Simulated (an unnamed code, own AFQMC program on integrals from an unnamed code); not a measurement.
**C2H (doublet): quantum Monte Carlo beside coupled cluster as a free ligand, def2-SVP**

Aim: compute C2H (doublet) with auxiliary-field quantum Monte Carlo on the same integrals as coupled cluster, and set the energies side by side.

Program: unnamed code, Gaussian basis, and an in-house AFQMC program on its integrals; all values are calculated. Level of theory: def2-SVP, frozen cores. These are calculated values, not measurements.

The runs, in order: PBE (unrestricted); r2SCAN (unrestricted); PBE0 (unrestricted); B3LYP (unrestricted); wB97M-V (unrestricted); B2PLYP (unrestricted); CCSD(T) on ROHF; CCSDT(Q) on ROHF; CCSDTQ on ROHF; Phaseless AFQMC, CISD trial on ROHF; Phaseless AFQMC, single-determinant trial on ROHF; Free-projection AFQMC, CISD trial on ROHF; CCSD(T) on UHF; CCSDT(Q) on UHF; CCSDTQ on UHF; CCSD(T) on UHF; CCSD(T) on UHF; Phaseless AFQMC, CISD trial on UHF; Phaseless AFQMC, single-determinant trial on UHF; Free-projection AFQMC, CISD trial on UHF.

## (1) What is computed

The geometry is a PBE0/def2-SVP stationary point (not a proven minimum).

3 atoms, charge 0, spin multiplicity 2.

Atoms are counted from 1 here; the program's logs count them from 0.

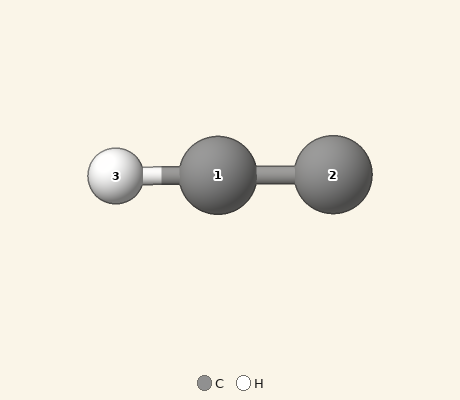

The structure; carbon grey, hydrogen white; atoms are numbered from 1 in the order of the file.

## (2) PBE (unrestricted)

Input file in.yaml:

```yaml
crystal:
  periodic: [false, false, false]
  atoms:
    - {symbol: C, position_ang: [1.623285, -0.449269, 1.208297]}
    - {symbol: C, position_ang: [0.660790, -0.244360, 0.500507]}
    - {symbol: H, position_ang: [2.477925, -0.631171, 1.836795]}
basis:
  gaussian: {orbitals: def2-SVP}
magnetization: {spin_polarized: true, initial_magnetization: 1}
hamiltonian: {xc: {name: PBE}}
output: {orbitals: {seedname: orbitals}}
```

Run with:

```sh
> dft run in.yaml --threads 2 --pin off --events-out ev --progress --plain --max-ram 11520MiB --backend cpu
```

The log of the run (excerpt; [...] marks lines left out):

```text
Functional definition: PBE
  name "PBE"
  cite "Perdew, Burke & Ernzerhof, Phys. Rev. Lett. 77, 3865 (1996) doi:10.1103/PhysRevLett.77.3865"
  parent pbe
[...]
374 factors; their error is unknown
[...]
mean field -2080.19276241 eV, -76.4456740133 hartree, gradient 1.5e-5 eV, S^2 0.774165; 5 other end points of the search recorded, 0 dependent functions left out
reference -2080.19278058 eV, -76.4456746810 hartree; 7, 6 occupied and 26, 27 virtual orbitals, 374 factors
Total energy: -2080.19278058 eV, -76.4456746810 hartree
```

It took 0.55 s on 2 threads of AMD EPYC 7R13 (Zen 3), shared host; peak memory 0.73 GiB.

From the report: ⟨S²⟩ of the determinant 0.774 (pure doublet: 0.75).

## (3) r2SCAN (unrestricted)

in.yaml: that of step 2 with these lines changed.

```diff
@@ -9,3 +9,2 @@
 magnetization: {spin_polarized: true, initial_magnetization: 1}
-hamiltonian: {xc: {name: PBE}}
-output: {orbitals: {seedname: orbitals}}
+hamiltonian: {xc: {name: r2SCAN}}
```

The command is unchanged.

The log of the run (excerpt; [...] marks lines left out):

```text
Functional definition: r2SCAN
  name "r2SCAN"
  cite "Furness, Kaplan, Ning, Perdew & Sun, J. Phys. Chem. Lett. 11, 8208 (2020) doi:10.1021/acs.jpclett.0c02405"
  cite "Furness, Kaplan, Ning, Perdew & Sun, J. Phys. Chem. Lett. 11, 9248 (2020) doi:10.1021/acs.jpclett.0c03077"
  parent r2scan
[...]
374 factors; their error is unknown
[...]
mean field -2081.70583235 eV, -76.5012783080 hartree, gradient 1.9e-5 eV, S^2 0.808818; 2 other end points of the search recorded, 0 dependent functions left out
reference -2081.70583795 eV, -76.5012785137 hartree; 7, 6 occupied and 26, 27 virtual orbitals, 374 factors
Total energy: -2081.70583795 eV, -76.5012785137 hartree
```

It took 0.67 s on 2 threads of AMD EPYC 7R13 (Zen 3), shared host; peak memory 0.73 GiB.

From the report: ⟨S²⟩ of the determinant 0.809 (pure doublet: 0.75).

## (4) PBE0 (unrestricted)

in.yaml: that of step 3 with these lines changed.

```diff
@@ -9,2 +9,3 @@
 magnetization: {spin_polarized: true, initial_magnetization: 1}
-hamiltonian: {xc: {name: r2SCAN}}
+hamiltonian: {xc: {name: PBE0}}
+output: {orbitals: {seedname: orbitals}}
```

Launched as before.

The log of the run (excerpt; [...] marks lines left out):

```text
Functional definition: PBE0
  name "PBE0"
  cite "Adamo & Barone, J. Chem. Phys. 110, 6158 (1999) doi:10.1063/1.478522"
  cite "Perdew, Burke & Ernzerhof, Phys. Rev. Lett. 77, 3865 (1996) doi:10.1103/PhysRevLett.77.3865"
  parent pbe
[...]
343 factors; integrals over basis functions are off by at most 1.4e-3 eV
[...]
mean field -2080.32150416 eV, -76.4504051855 hartree, gradient 1.3e-5 eV, S^2 0.791837; 2 other end points of the search recorded, 0 dependent functions left out
reference -2080.32151783 eV, -76.4504056877 hartree; 7, 6 occupied and 26, 27 virtual orbitals, 343 factors
Total energy: -2080.32151783 eV, -76.4504056877 hartree
```

Wall time 0.31 s (2 threads of AMD EPYC 7R13 (Zen 3), shared host); peak memory 0.73 GiB.

From the report: ⟨S²⟩ of the determinant 0.792 (pure doublet: 0.75).

## (5) B3LYP (unrestricted)

in.yaml: that of step 4 with these lines changed.

```diff
@@ -9,3 +9,2 @@
 magnetization: {spin_polarized: true, initial_magnetization: 1}
-hamiltonian: {xc: {name: PBE0}}
-output: {orbitals: {seedname: orbitals}}
+hamiltonian: {xc: {name: B3LYP}}
```

The command is unchanged.

The log of the run (excerpt; [...] marks lines left out):

```text
Functional definition: B3LYP
  name "B3LYP"
  cite "Stephens, Devlin, Chabalowski & Frisch, J. Phys. Chem. 98, 11623 (1994) doi:10.1021/j100096a001"
  cite "Becke, Phys. Rev. A 38, 3098 (1988) doi:10.1103/PhysRevA.38.3098"
  cite "Lee, Yang & Parr, Phys. Rev. B 37, 785 (1988) doi:10.1103/PhysRevB.37.785"
  cite "Vosko, Wilk & Nusair, Can. J. Phys. 58, 1200 (1980) doi:10.1139/p80-159"
[...]
343 factors; integrals over basis functions are off by at most 1.4e-3 eV
[...]
mean field -2083.03226402 eV, -76.5500237726 hartree, gradient 8.0e-6 eV, S^2 0.775499; 2 other end points of the search recorded, 0 dependent functions left out
reference -2083.03240008 eV, -76.5500287730 hartree; 7, 6 occupied and 26, 27 virtual orbitals, 343 factors
Total energy: -2083.03240008 eV, -76.5500287730 hartree
```

Wall time 0.3 s (2 threads of AMD EPYC 7R13 (Zen 3), shared host); peak memory 0.73 GiB.

From the report: ⟨S²⟩ of the determinant 0.775 (pure doublet: 0.75).

## (6) wB97M-V (unrestricted)

in.yaml: that of step 5 with these lines changed.

```diff
@@ -9,2 +9,3 @@
 magnetization: {spin_polarized: true, initial_magnetization: 1}
-hamiltonian: {xc: {name: B3LYP}}
+hamiltonian: {xc: {name: wB97M-V}}
+output: {orbitals: {seedname: orbitals}}
```

The command is unchanged.

The log of the run (excerpt; [...] marks lines left out):

```text
Functional definition: wB97M-V
  name "wB97M-V"
  cite "Mardirossian & Head-Gordon, J. Chem. Phys. 144, 214110 (2016) doi:10.1063/1.4952647"
  cite "Becke, J. Chem. Phys. 107, 8554 (1997) doi:10.1063/1.475007"
  cite "Vydrov & Van Voorhis, J. Chem. Phys. 133, 244103 (2010) doi:10.1063/1.3521275"
  # Of w^i u^j: cxij and so on, Table III.
[...]
  gx(w, u) = 1 - cx + cx01*u + cx10*w
[...]
343 factors; integrals over basis functions are off by at most 1.4e-3 eV
80 factors; integrals over basis functions are off by at most 2.6e-5 eV
[...]
mean field -2082.05187900 eV, -76.5139952878 hartree, gradient 1.9e-5 eV, S^2 0.779048; 2 other end points of the search recorded, 0 dependent functions left out
reference -2082.05190121 eV, -76.5139961040 hartree; 7, 6 occupied and 26, 27 virtual orbitals, 343 factors
Total energy: -2082.05190121 eV, -76.5139961040 hartree
```

Run time: 0.87 s. Hardware: 2 threads of AMD EPYC 7R13 (Zen 3), shared host; peak memory 0.73 GiB.

From the report: ⟨S²⟩ of the determinant 0.779 (pure doublet: 0.75).

## (7) B2PLYP (unrestricted)

in.yaml: that of step 6 with these lines changed.

```diff
@@ -9,3 +9,3 @@
 magnetization: {spin_polarized: true, initial_magnetization: 1}
-hamiltonian: {xc: {name: wB97M-V}}
-output: {orbitals: {seedname: orbitals}}
+hamiltonian: {xc: {name: B2PLYP}}
+correlation: {electrons: outside_noble_gas}
```

The command is unchanged.

The log of the run (excerpt; [...] marks lines left out):

```text
Functional definition: B2PLYP
  name "B2PLYP"
  cite "Grimme, J. Chem. Phys. 124, 034108 (2006) doi:10.1063/1.2148954"
  cite "Becke, Phys. Rev. A 38, 3098 (1988) doi:10.1103/PhysRevA.38.3098"
  cite "Lee, Yang & Parr, Phys. Rev. B 37, 785 (1988) doi:10.1103/PhysRevB.37.785"
[...]
343 factors; integrals over basis functions are off by at most 1.4e-3 eV
[...]
mean field -2078.73034124 eV, -76.3919310264 hartree, gradient 2.9e-6 eV, S^2 0.824704; 2 other end points of the search recorded, 0 dependent functions left out
2 core orbitals not correlated: weight in the atoms' cores, before any rotation towards them, 1.000 or more for the frozen orbitals, at most 0.000 for the correlated occupied ones
reference -2078.73042830 eV, -76.3919342259 hartree; 5, 4 occupied and 26, 27 virtual orbitals, 343 factors
second order -7.62822323 eV of doubles, -0.00000000 eV of singles
Total energy: -2080.79004857 eV, -76.4676238748 hartree
```

Run time: 0.39 s. Hardware: 2 threads of AMD EPYC 7R13 (Zen 3), shared host; peak memory 0.73 GiB.

From the report: ⟨S²⟩ of the determinant 0.825 (pure doublet: 0.75).

## (8) CCSD(T) on ROHF

in.yaml: that of step 7 with these lines changed.

```diff
@@ -8,4 +8,3 @@
   gaussian: {orbitals: def2-SVP}
-magnetization: {spin_polarized: true, initial_magnetization: 1}
-hamiltonian: {xc: {name: B2PLYP}}
-correlation: {electrons: outside_noble_gas}
+magnetization: {spin_polarized: false, initial_magnetization: 1}
+correlation: {method: ccsd_t, electrons: outside_noble_gas, hamiltonian_folder: ham}
```

Run with:

```sh
> dft run in.yaml --threads 2 --pin off --events-out ev --progress --plain --max-ram 34560MiB --backend cuda --devices 0, --max-vram 37GiB
```

The log of the run (excerpt; [...] marks lines left out):

```text
Functional definition: HF
  name "HF"
  cite "Fock, Z. Phys. 61, 126 (1930) doi:10.1007/BF01340294"
  parent pbe
[...]
343 factors; integrals over basis functions are off by at most 1.4e-3 eV
[...]
mean field -2070.12939015 eV, -76.0758519041 hartree, gradient 1.2e-6 eV, S^2 0.750000; 6 other end points of the search recorded, 0 dependent functions left out
[...]
reference -2070.12939015 eV, -76.0758519041 hartree; 5, 4 occupied and 26, 27 virtual orbitals, 343 factors
second order -6.18660783 eV of doubles, -0.05958588 eV of singles
cycle   1  -6.76948364 eV  change   -3.7e-4 eV  update   1.8e-3
[...]
cycle   8  -6.77143693 eV  change    7.0e-6 eV  update   3.8e-6
perturbative correction -0.29756969 eV, -0.0109354842 hartree
Total energy: -2077.19839677 eV, -76.3356331057 hartree
```

It took 8 s on 1 × NVIDIA H100 80GB HBM3 with 2 threads of AMD EPYC 7R13 (Zen 3), shared host; peak host memory 0.82 GiB.

From the report: correlation -7.0690 eV; T1 0.030; largest double amplitude 0.11.

This run also writes the integrals to the folder ham.

## (9) CCSDT(Q) on ROHF

in.yaml: that of step 8 with these lines changed.

```diff
@@ -9,2 +9,2 @@
 magnetization: {spin_polarized: false, initial_magnetization: 1}
-correlation: {method: ccsd_t, electrons: outside_noble_gas, hamiltonian_folder: ham}
+correlation: {method: ccsdt_q, electrons: outside_noble_gas}
```

Launched as before.

The log of the run (excerpt; [...] marks lines left out):

```text
Functional definition: HF
  name "HF"
  cite "Fock, Z. Phys. 61, 126 (1930) doi:10.1007/BF01340294"
  parent pbe
[...]
576 factors; integrals over basis functions are off by at most 1.6e-7 eV
[...]
mean field -2070.12940234 eV, -76.0758523518 hartree, gradient 1.0e-6 eV, S^2 0.750000; 6 other end points of the search recorded, 0 dependent functions left out
[...]
reference -2070.12940234 eV, -76.0758523518 hartree; 5, 4 occupied and 26, 27 virtual orbitals, 576 factors
second order -6.18662706 eV of doubles, -0.05958591 eV of singles
cycle   1  -6.39256404 eV  change   -1.4e-1 eV  update   9.0e-2
[...]
cycle  16  -7.08820997 eV  change    4.2e-7 eV  update   8.4e-7
perturbative correction -0.02873745 eV, -0.0010560817 hartree
Total energy: -2077.24634975 eV, -76.3373953453 hartree
```

Wall time 12 s (1 × NVIDIA H100 80GB HBM3 with 2 threads of AMD EPYC 7R13 (Zen 3), shared host); peak host memory 0.89 GiB.

From the report: correlation -7.1169 eV; T1 0.028; largest double amplitude 0.11.

## (10) CCSDTQ on ROHF

in.yaml: that of step 9 with these lines changed.

```diff
@@ -9,2 +9,2 @@
 magnetization: {spin_polarized: false, initial_magnetization: 1}
-correlation: {method: ccsdt_q, electrons: outside_noble_gas}
+correlation: {method: ccsdtq, electrons: outside_noble_gas}
```

The command is unchanged.

The log of the run (excerpt; [...] marks lines left out):

```text
Functional definition: HF
  name "HF"
  cite "Fock, Z. Phys. 61, 126 (1930) doi:10.1007/BF01340294"
  parent pbe
[...]
576 factors; integrals over basis functions are off by at most 1.6e-7 eV
[...]
mean field -2070.12940234 eV, -76.0758523518 hartree, gradient 1.0e-6 eV, S^2 0.750000; 6 other end points of the search recorded, 0 dependent functions left out
[...]
2 core orbitals not correlated: weight in the atoms' cores, before any rotation towards them, 1.000 or more for the frozen orbitals, at most 0.000 for the correlated occupied ones
reference -2070.12940234 eV, -76.0758523518 hartree; 5, 4 occupied and 26, 27 virtual orbitals, 576 factors
second order -6.18662706 eV of doubles, -0.05958591 eV of singles
cycle   1  -6.39256404 eV  change   -1.4e-1 eV  update   9.0e-2
[...]
cycle  20  -7.11414552 eV  change   -2.5e-8 eV  update   3.1e-7
Total energy: -2077.24354786 eV, -76.3372923777 hartree
```

It took 49 s on 1 × NVIDIA H100 80GB HBM3 with 2 threads of AMD EPYC 7R13 (Zen 3), shared host; peak host memory 0.89 GiB.

From the report: correlation -7.1141 eV; T1 0.028; largest double amplitude 0.12.

## (11) Phaseless AFQMC, CISD trial on ROHF

It reads the integrals that the CCSD(T) run on this determinant wrote.

Run with:

```sh
> afqmc ham --method phaseless --trial cisd --walkers 4000 --populations 20 --least-time 60 --time-step 0.005 --steps-per-block 50 --equilibration-blocks 56 --max-blocks 4000 --target-error 0.00018 --factor-cut 1e-05 --start spin_pure --seed 2581 --release-times 0.24,0.51,0.99,1.62,2.4 --release-step 0.03 --release-every 3 --taylor-order 6
```

The log of the run:

```text
orbitals 31  electrons 5 4  factors 235 of 343
reference energy -76.07585190 Eh
CCSD correlation -0.24884518 Eh in 13 cycles, weight of the determinant in the CISD state 0.8729
energy of the start -76.324695 Eh
 block  time / (1/Eh)  mean weight  energy / Eh
     1     0.250  0.9999  -76.322805
     2     0.500  0.9999  -76.326483
     3     0.750  1.0000  -76.329146
     4     1.000  0.9999  -76.330648
     5     1.250  0.9998  -76.333485
     6     1.500  1.0000  -76.335184
     7     1.750  1.0000  -76.333215
     8     2.000  1.0000  -76.335185
     9     2.250  0.9999  -76.334763
    10     2.500  1.0001  -76.334576
    13     3.250  0.9999  -76.335749
    17     4.250  0.9999  -76.336089
    21     5.250  1.0001  -76.336956
    25     6.250  1.0004  -76.335308
    29     7.250  0.9998  -76.335653
    33     8.250  1.0000  -76.336357
    37     9.250  1.0000  -76.339042
    41    10.250  1.0000  -76.336696
    45    11.250  0.9999  -76.335839
    49    12.250  1.0000  -76.336877
    53    13.250  0.9998  -76.335729
    57    14.250  0.9999  -76.336084
    61    15.250  0.9998  -76.334779
    65    16.250  1.0003  -76.335832
    69    17.250  1.0001  -76.337429
    73    18.250  0.9998  -76.333601
    77    19.250  1.0002  -76.335501
    81    20.250  0.9998  -76.336065
    85    21.250  1.0000  -76.334876
    89    22.250  1.0005  -76.336312
    93    23.250  1.0000  -76.335944
    97    24.250  1.0002  -76.336464
   101    25.250  1.0001  -76.334562
   105    26.250  1.0000  -76.335348
   109    27.250  1.0002  -76.336687
   113    28.250  1.0001  -76.336054
   117    29.250  0.9996  -76.334964
   121    30.250  1.0001  -76.333903
   125    31.250  1.0001  -76.335742
   129    32.250  0.9996  -76.336478
   133    33.250  0.9998  -76.335472
   137    34.250  0.9999  -76.334994
   141    35.250  1.0003  -76.335809
   145    36.250  0.9996  -76.334904
   149    37.250  0.9998  -76.335147
   153    38.250  1.0002  -76.336898
   157    39.250  0.9999  -76.335853
   161    40.250  0.9998  -76.333937
   165    41.250  1.0000  -76.335518
   169    42.250  0.9998  -76.335329
   173    43.250  1.0003  -76.336177
   177    44.250  0.9993  -76.333115
   181    45.250  0.9998  -76.334352
   185    46.250  1.0003  -76.335754
   189    47.250  0.9998  -76.336912
   193    48.250  1.0003  -76.336549
error from the spread of 20 populations
released: time / (1/Eh)  energy / Eh  error  mean overlap
  0.24  -76.335490  0.000359  0.9993
  0.51  -76.336044  0.000106  0.9975
  0.99  -76.336570  0.000101  0.9948
  1.62  -76.336617  0.000102  0.9959
  2.40  -76.336786  0.000151  0.9970
energy -76.335412 +/- 0.000180 Eh
```

Energy -2077.1924 ± 0.0049 eV. Caveats: constraint bias not in the error.

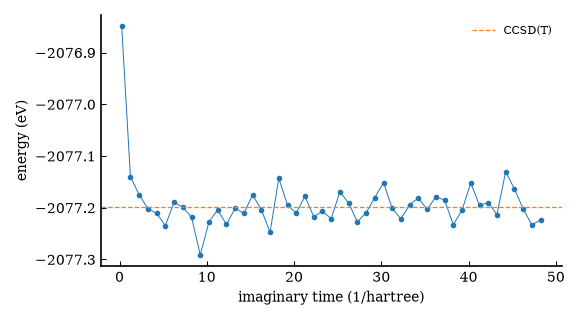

Block energies along the walk.

## (12) Phaseless AFQMC, single-determinant trial on ROHF

It reads the integrals that the CCSD(T) run on this determinant wrote.

Run with:

```sh
> afqmc ham --method phaseless --trial hf --walkers 4000 --populations 20 --least-time 40 --time-step 0.005 --steps-per-block 20 --equilibration-blocks 224 --max-blocks 4000 --target-error 0.0009000000000000001 --factor-cut 1e-05 --start spin_pure --seed 246 --taylor-order 6
```

The log of the run:

```text
orbitals 31  electrons 5 4  factors 235 of 343
reference energy -76.07585190 Eh
CCSD correlation -0.24884518 Eh in 13 cycles, weight of the determinant in the CISD state 0.8729
energy of the start -76.075852 Eh
 block  time / (1/Eh)  mean weight  energy / Eh
     1     0.100  1.0014  -76.132880
     2     0.200  1.0014  -76.175882
     3     0.300  1.0018  -76.206148
     4     0.400  1.0016  -76.228691
     5     0.500  1.0013  -76.250256
     6     0.600  1.0009  -76.267239
     7     0.700  1.0009  -76.276454
     8     0.800  1.0012  -76.287752
     9     0.900  1.0007  -76.293167
    10     1.000  1.0006  -76.296960
    15     1.500  1.0003  -76.318557
    29     2.900  1.0000  -76.335442
    43     4.300  0.9997  -76.332532
    57     5.700  0.9999  -76.335703
    71     7.100  1.0004  -76.338519
    85     8.500  0.9998  -76.336581
    99     9.900  1.0000  -76.339952
   113    11.300  1.0002  -76.336389
   127    12.700  0.9995  -76.331078
   141    14.100  1.0001  -76.323778
   155    15.500  1.0001  -76.327324
   169    16.900  1.0001  -76.333205
   183    18.300  0.9997  -76.327080
   197    19.700  1.0000  -76.331720
   211    21.100  0.9997  -76.324900
   225    22.500  1.0000  -76.316843
   239    23.900  0.9998  -76.324284
   253    25.300  1.0002  -76.327627
   267    26.700  1.0001  -76.323682
   281    28.100  1.0002  -76.322507
   295    29.500  1.0000  -76.319711
   309    30.900  1.0000  -76.324153
   323    32.300  1.0003  -76.322895
   337    33.700  1.0002  -76.332986
   351    35.100  0.9998  -76.325346
   365    36.500  0.9999  -76.317471
   379    37.900  1.0004  -76.327305
   393    39.300  1.0002  -76.318421
   407    40.700  0.9997  -76.324965
   421    42.100  1.0001  -76.323253
   435    43.500  1.0001  -76.324867
   449    44.900  1.0008  -76.318944
   463    46.300  1.0003  -76.325571
   477    47.700  0.9998  -76.323472
   491    49.100  1.0003  -76.323779
   505    50.500  1.0002  -76.333385
   519    51.900  1.0002  -76.321587
   533    53.300  1.0000  -76.327529
   547    54.700  0.9998  -76.320445
   561    56.100  1.0004  -76.332266
   575    57.500  1.0001  -76.329614
error from the spread of 20 populations
energy -76.325325 +/- 0.000872 Eh
```

Energy -2076.9179 ± 0.0237 eV. Caveats: constraint bias not in the error.

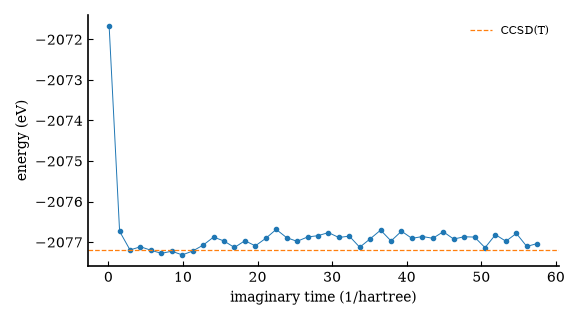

Block energies along the walk.

## (13) Free-projection AFQMC, CISD trial on ROHF

It reads the integrals that the CCSD(T) run on this determinant wrote.

Run with:

```sh
> afqmc ham --method free --trial cisd --walkers 4000 --time-step 0.03 --max-blocks 4000 --target-error 0.00036 --factor-cut 1e-05 --seed 8657 --times 0,0.3,0.6,1.2,1.8,2.4,3.6,4.8,6 --taylor-order 8
```

The log of the run:

```text
orbitals 31  electrons 5 4  factors 235 of 343
reference energy -76.07585190 Eh
CCSD correlation -0.24884518 Eh in 13 cycles, weight of the determinant in the CISD state 0.8729
repeat  energy at the last time / Eh  error
    10  -76.337470  0.000645
    20  -76.337234  0.000343
    30  -76.337250  0.000272
time / (1/Eh)  energy / Eh  error  mean overlap
  0.00  -76.324714  0.000061  1.1456
  0.30  -76.332412  0.000067  1.1470
  0.60  -76.335009  0.000079  1.1491
  1.20  -76.336590  0.000101  1.1558
  1.80  -76.336794  0.000115  1.1655
  2.40  -76.337073  0.000135  1.1711
  3.60  -76.337256  0.000141  1.1868
  4.80  -76.337392  0.000254  1.2026
  6.00  -76.337262  0.000264  1.2140
energy -76.337262 +/- 0.000264 Eh
```

Energy -2077.2427 ± 0.0072 eV. Caveats: remainder of the start not in the error.

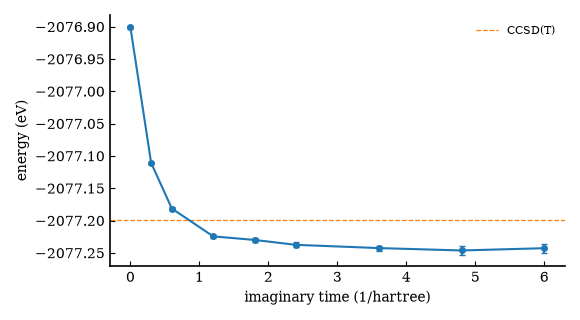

Energy against projection time, with error bars.

(Part 1 of 2 ends here.)
